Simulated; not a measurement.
## HCl: geometry relaxation

System: HCl.
Method: RKS PBE0-D4/def2-TZVP.

Figures and captions count atoms from 1; the log counts them from 0 in places.

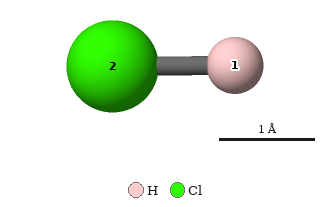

*The input geometry (ball-and-stick view, seen on its broad side; atoms are numbered from 1 in the order of the input).*

**Input**
```yaml
crystal:
  periodic: [false, false, false]
  atoms:
    - {symbol: H, position_ang: [1.844684, -1.729030, 0.796553]}
    - {symbol: Cl, position_ang: [2.733277, -0.854864, 1.141935]}
basis:
  gaussian: {orbitals: def2-TZVP}
hamiltonian: {xc: pbe0, dispersion: d4}
relax: {f_tol: 0.005, max_steps: 200}
```

Machine: 4 CPU threads, shared host.

Run as:
```bash
dft run in.yaml --threads 4 --pin off --events-out ev --progress --plain --max-ram 66560MiB --backend cpu
```

**What the program printed**
```
Functional definition: PBE0
  name "PBE0"
  cite "Adamo & Barone, J. Chem. Phys. 110, 6158 (1999) doi:10.1063/1.478522"
  cite "Perdew, Burke & Ernzerhof, Phys. Rev. Lett. 77, 3865 (1996) doi:10.1103/PhysRevLett.77.3865"
  parent pbe
  parameter a = 0.25
  parameter kappa = 0.804
  parameter beta = 0.06672455060314922
  exchange = (1 - a)*pbe_x(kappa = kappa, mu = beta*pi^2/3) + a*exact_x
  correlation = pbe_c(beta = beta)
312 factors; their error is unknown
mean field evaluation 1: about -12535.0550 eV, gradient 9.4e0 eV
mean field evaluation 2: about -12535.1332 eV, gradient 8.8e0 eV
mean field evaluation 4: about -12535.2744 eV, gradient 2.3e-1 eV
mean field evaluation 8: about -12535.3131 eV, gradient 5.9e-4 eV
mean field -12535.31308849 eV, -460.6642592618 hartree, gradient 4.2e-5 eV, S^2 0.000000; 0 other end points of the search recorded, 0 dependent functions left out
the calculation of the forces begins
reference -12535.31310392 eV, -460.6642598285 hartree; 9, 9 occupied and 34, 34 virtual orbitals, 312 factors
relax step   1: F+E_penalty+E_count = -12535.31767783 eV  Δ(F+E_penalty+E_count) = +0.000e0 eV  max|allowed force component| = 3.120e-1 eV/Å  Δτ_max = 0.0000 Å  (21 SCF iters, accepted)
these checks for a lower state are left out or cut short: starts, cluster_reference, orbital_swaps, neighbouring_geometries, increment
312 factors; their error is unknown
mean field evaluation 16: about -12535.3159 eV, gradient 9.4e-6 eV
mean field -12535.31591005 eV, -460.6643629521 hartree, gradient 9.7e-6 eV, S^2 0.000000; 0 other end points of the search recorded, 0 dependent functions left out
the calculation of the forces begins
reference -12535.31592543 eV, -460.6643635171 hartree; 9, 9 occupied and 34, 34 virtual orbitals, 312 factors
relax step   2: F+E_penalty+E_count = -12535.32049256 eV  Δ(F+E_penalty+E_count) = -2.815e-3 eV  max|allowed force component| = 1.275e-1 eV/Å  Δτ_max = 0.0044 Å  (25 SCF iters, accepted)
these checks for a lower state are left out or cut short: starts, cluster_reference, orbital_swaps, neighbouring_geometries, increment
312 factors; their error is unknown
mean field -12535.31645820 eV, -460.6643830963 hartree, gradient 1.0e-5 eV, S^2 0.000000; 0 other end points of the search recorded, 0 dependent functions left out
the calculation of the forces begins
reference -12535.31647355 eV, -460.6643836602 hartree; 9, 9 occupied and 34, 34 virtual orbitals, 312 factors
relax step   3: F+E_penalty+E_count = -12535.32103600 eV  Δ(F+E_penalty+E_count) = -5.434e-4 eV  max|allowed force component| = 3.094e-3 eV/Å  Δτ_max = 0.0030 Å  (24 SCF iters, accepted)
312 factors; their error is unknown
mean field evaluation 32: about -12535.1428 eV, gradient 8.7e0 eV
```

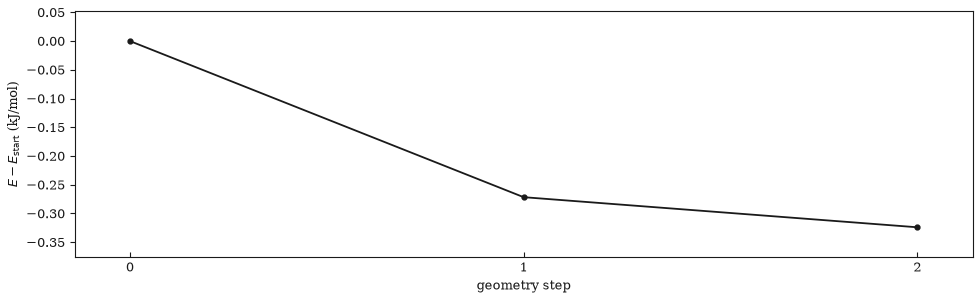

*Progress of the relaxation, step by step (the first geometry is step 0 here and step 1 in the log).*

The largest moves after the best rigid fit, 0.007 Å, are those of H1 and Cl2. By element the largest moves are Cl 0.007 Å, H 0.007 Å. Among the contacts that change: H1–Cl2 1.293 → 1.279 Å. Over 2 geometry steps the energy falls by 0.32 kJ/mol. Largest force component: 0.31 eV/Å at the start, 0.0031 eV/Å at the end. (Atoms are counted from 1 in the order of the input.)

```
mean field -12535.31645820 eV, -460.6643830963 hartree, gradient 1.0e-5 eV, S^2 0.000000; 1 other end points of the search recorded, 0 dependent functions left out
the calculation of the forces begins
reference -12535.31647355 eV, -460.6643836602 hartree; 9, 9 occupied and 34, 34 virtual orbitals, 312 factors
Total energy: -12535.32105135 eV, -460.6645518912 hartree
Atom 0 at     1.849745    -1.724051     0.798520 Å, force    -0.003094    -0.003044    -0.001203 eV/Å
Atom 1 at     2.728216    -0.859843     1.139968 Å, force     0.003094     0.003044     0.001203 eV/Å
Dipole moment:    -0.180393    -0.177464    -0.070116 e Å
```

**Trajectory as extended XYZ (Å, eV, eV/Å), 3 frames, from step=1 to step=3**
```
2
Properties=species:S:1:pos:R:3:forces:R:3 step=1 energy=-12535.31768
H     1.8447   -1.7290    0.7966    0.3120   0.3069   0.1213
Cl    2.7333   -0.8549    1.1419   -0.3120  -0.3069  -0.1213
2
Properties=species:S:1:pos:R:3:forces:R:3 step=2 energy=-12535.32049
H     1.8477   -1.7261    0.7977    0.1275   0.1255   0.0496
Cl    2.7303   -0.8578    1.1408   -0.1275  -0.1255  -0.0496
2
Properties=species:S:1:pos:R:3:forces:R:3 step=3 energy=-12535.32104
H     1.8497   -1.7241    0.7985   -0.0031  -0.0030  -0.0012
Cl    2.7282   -0.8598    1.1400    0.0031   0.0030   0.0012
```

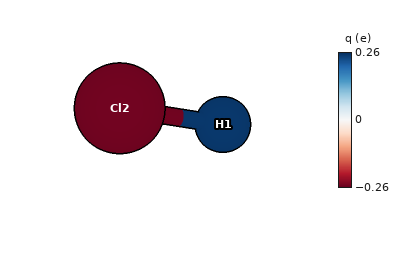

*Mulliken charges, as the colour of each atom (ball-and-stick view, seen at a tilt; atoms are numbered from 1 in the order of the input).*

By element: H +0.25 and Cl −0.25 e.

**Summary**

```tsv
quantity	value
outcome	converged
total energy	−12535.3211 eV
mean-field energy	−12535.3165 eV
dispersion energy	−0.0046 eV
SCF solution under orbital rotations	stable
largest force (length of the vector) at the end	0.005 eV/Å
dipole moment	1.26 D
wall time	0.55 s (CPU time 1.4 s)
peak memory	0.95 GiB
```

Hardware used: 4 threads of AMD EPYC 7R13. The machine was shared with other jobs. The program was a development build.
